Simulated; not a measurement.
# CHN: geometry relaxation

- system: CHN
- method: RKS PBE0-D4/def2-TZVP

Figures and captions count atoms from 1; the log counts them from 0 in places.

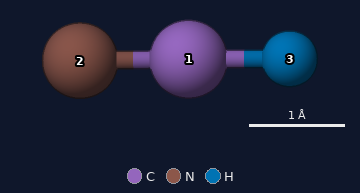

Fig. 1: The structure as given in the input (ball-and-stick view, seen on its broad side; atoms are numbered from 1 in the order of the input).

## Input file
```yaml
crystal:
  periodic: [false, false, false]
  atoms:
    - {symbol: C, position_ang: [-0.190220, -0.020046, -1.757388]}
    - {symbol: N, position_ang: [-1.332131, -0.060234, -1.672301]}
    - {symbol: H, position_ang: [0.875520, 0.017504, -1.827003]}
basis:
  gaussian: {orbitals: def2-TZVP}
hamiltonian: {xc: pbe0, dispersion: d4}
relax: {f_tol: 0.005, max_steps: 200}
```

Hardware: 4 threads of Arm Neoverse V2, 23 GiB of memory available, shared host.

Command:
```bash
dft run in.yaml --threads 4 --pin off --events-out ev --progress --plain --max-ram 9574MiB
```

## The program's output
```
Functional definition: PBE0
  name "PBE0"
  cite "Adamo & Barone, J. Chem. Phys. 110, 6158 (1999) doi:10.1063/1.478522"
  cite "Perdew, Burke & Ernzerhof, Phys. Rev. Lett. 77, 3865 (1996) doi:10.1103/PhysRevLett.77.3865"
  parent pbe
  parameter a = 0.25
  parameter kappa = 0.804
  parameter beta = 0.06672455060314922
  exchange = (1 - a)*pbe_x(kappa = kappa, mu = beta*pi^2/3) + a*exact_x
  correlation = pbe_c(beta = beta)
379 factors; their error is unknown
mean field evaluation 1: about -2536.7903 eV, gradient 4.0e1 eV
mean field evaluation 2: about -2531.3540 eV, gradient 6.2e1 eV
mean field evaluation 4: about -2540.0467 eV, gradient 1.5e0 eV
mean field evaluation 8: about -2540.0578 eV, gradient 2.8e-2 eV
mean field -2540.05783479 eV, -93.3454037156 hartree, gradient 7.0e-5 eV, S^2 0.000000; 0 other end points of the search recorded, 0 dependent functions left out
the calculation of the forces begins
reference -2540.05785226 eV, -93.3454043576 hartree; 7, 7 occupied and 61, 61 virtual orbitals, 379 factors
relax step   1: F+E_penalty+E_count = -2540.07285139 eV  Δ(F+E_penalty+E_count) = +0.000e0 eV  max|allowed force component| = 3.232e-2 eV/Å  Δτ_max = 0.0000 Å  (25 SCF iters, accepted)
these checks for a lower state are left out or cut short: starts, cluster_reference, orbital_swaps, neighbouring_geometries, increment
379 factors; their error is unknown
mean field evaluation 16: about -2540.0516 eV, gradient 2.6e-1 eV
mean field -2540.05785776 eV, -93.3454045598 hartree, gradient 2.5e-5 eV, S^2 0.000000; 0 other end points of the search recorded, 0 dependent functions left out
the calculation of the forces begins
reference -2540.05787524 eV, -93.3454052018 hartree; 7, 7 occupied and 61, 61 virtual orbitals, 379 factors
relax step   2: F+E_penalty+E_count = -2540.07287446 eV  Δ(F+E_penalty+E_count) = -2.306e-5 eV  max|allowed force component| = 2.594e-2 eV/Å  Δτ_max = 0.0005 Å  (29 SCF iters, accepted)
these checks for a lower state are left out or cut short: starts, cluster_reference, orbital_swaps, neighbouring_geometries, increment
379 factors; their error is unknown
mean field -2540.05791317 eV, -93.3454065959 hartree, gradient 2.5e-5 eV, S^2 0.000000; 0 other end points of the search recorded, 0 dependent functions left out
the calculation of the forces begins
reference -2540.05793064 eV, -93.3454072379 hartree; 7, 7 occupied and 61, 61 virtual orbitals, 379 factors
relax step   3: F+E_penalty+E_count = -2540.07292989 eV  Δ(F+E_penalty+E_count) = -5.543e-5 eV  max|allowed force component| = 1.084e-2 eV/Å  Δτ_max = 0.0026 Å  (30 SCF iters, accepted)
these checks for a lower state are left out or cut short: starts, cluster_reference, orbital_swaps, neighbouring_geometries, increment
379 factors; their error is unknown
mean field evaluation 32: about -2540.0517 eV, gradient 2.6e-1 eV
mean field -2540.05791409 eV, -93.3454066299 hartree, gradient 2.5e-5 eV, S^2 0.000000; 0 other end points of the search recorded, 0 dependent functions left out
the calculation of the forces begins
reference -2540.05793157 eV, -93.3454072719 hartree; 7, 7 occupied and 61, 61 virtual orbitals, 379 factors
relax step   4: F+E_penalty+E_count = -2540.07293078 eV  Δ(F+E_penalty+E_count) = -8.914e-7 eV  max|allowed force component| = 4.048e-4 eV/Å  Δτ_max = 0.0003 Å  (30 SCF iters, accepted)
```

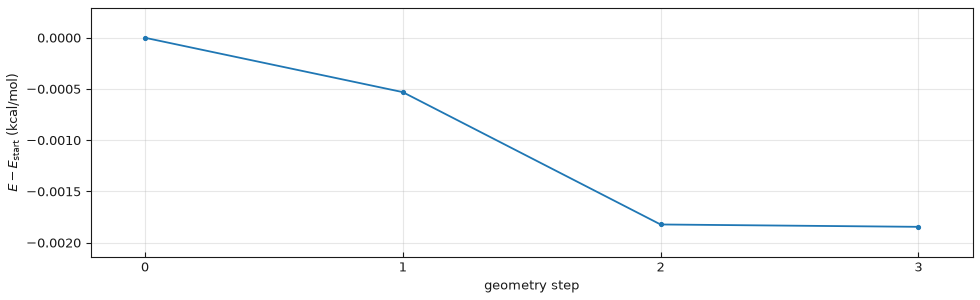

Fig. 2: Progress of the relaxation, step by step (the first geometry is step 0 here and step 1 in the log). Over 3 geometry steps the energy falls by next to nothing (0.0 kcal/mol). Largest force component: 0.032 eV/Å at the start, 0.0004 eV/Å at the end. The atoms keep their places after the best rigid fit (all moves are under 0.005 Å).

```
379 factors; their error is unknown
mean field -2540.05791409 eV, -93.3454066299 hartree, gradient 2.5e-5 eV, S^2 0.000000; 1 other end points of the search recorded, 0 dependent functions left out
the calculation of the forces begins
reference -2540.05793157 eV, -93.3454072719 hartree; 7, 7 occupied and 61, 61 virtual orbitals, 379 factors
Total energy: -2540.07294825 eV, -93.3459591249 hartree
Atom 0 at    -0.190060    -0.020026    -1.754027 Å, force     0.000405     0.000014     0.000009 eV/Å
Atom 1 at    -1.332155    -0.060242    -1.673927 Å, force    -0.000180    -0.000006    -0.000006 eV/Å
Atom 2 at     0.875385     0.017492    -1.828738 Å, force    -0.000225    -0.000008    -0.000004 eV/Å
Dipole moment:     0.629548     0.022168    -0.044149 e Å
```

## Trajectory as extended XYZ (Å, eV, eV/Å), 4 frames, from step=1 to step=4
```
3
Properties=species:S:1:pos:R:3:forces:R:3 step=1 energy=-2540.07285
C    -0.1902   -0.0200   -1.7574   -0.0219  -0.0006   0.0323
N    -1.3321   -0.0602   -1.6723    0.0210   0.0007  -0.0164
H     0.8755    0.0175   -1.8270    0.0009   0.0000  -0.0159
3
Properties=species:S:1:pos:R:3:forces:R:3 step=2 energy=-2540.07287
C    -0.1903   -0.0200   -1.7569    0.0035   0.0002   0.0259
N    -1.3320   -0.0602   -1.6725   -0.0027  -0.0001  -0.0124
H     0.8755    0.0175   -1.8273   -0.0008  -0.0001  -0.0135
3
Properties=species:S:1:pos:R:3:forces:R:3 step=3 energy=-2540.07293
C    -0.1901   -0.0200   -1.7543    0.0108   0.0004   0.0018
N    -1.3321   -0.0602   -1.6738   -0.0092  -0.0003  -0.0006
H     0.8754    0.0175   -1.8286   -0.0017  -0.0001  -0.0012
3
Properties=species:S:1:pos:R:3:forces:R:3 step=4 energy=-2540.07293
C    -0.1901   -0.0200   -1.7540    0.0004   0.0000   0.0000
N    -1.3322   -0.0602   -1.6739   -0.0002   0.0000   0.0000
H     0.8754    0.0175   -1.8287   -0.0002   0.0000   0.0000
```

## Key numbers

| quantity | value |
| --- | --- |
| outcome | converged |
| total energy | −2540.0729 eV |
| mean-field energy | −2540.0579 eV |
| dispersion energy | −0.0150 eV |
| SCF solution under orbital rotations | stable |
| largest force (length of the vector) at the end | under 0.001 eV/Å |
| dipole moment | 3.03 D |
| wall time | 1 s (CPU time 3.1 s) |
| peak memory | 0.51 GiB |
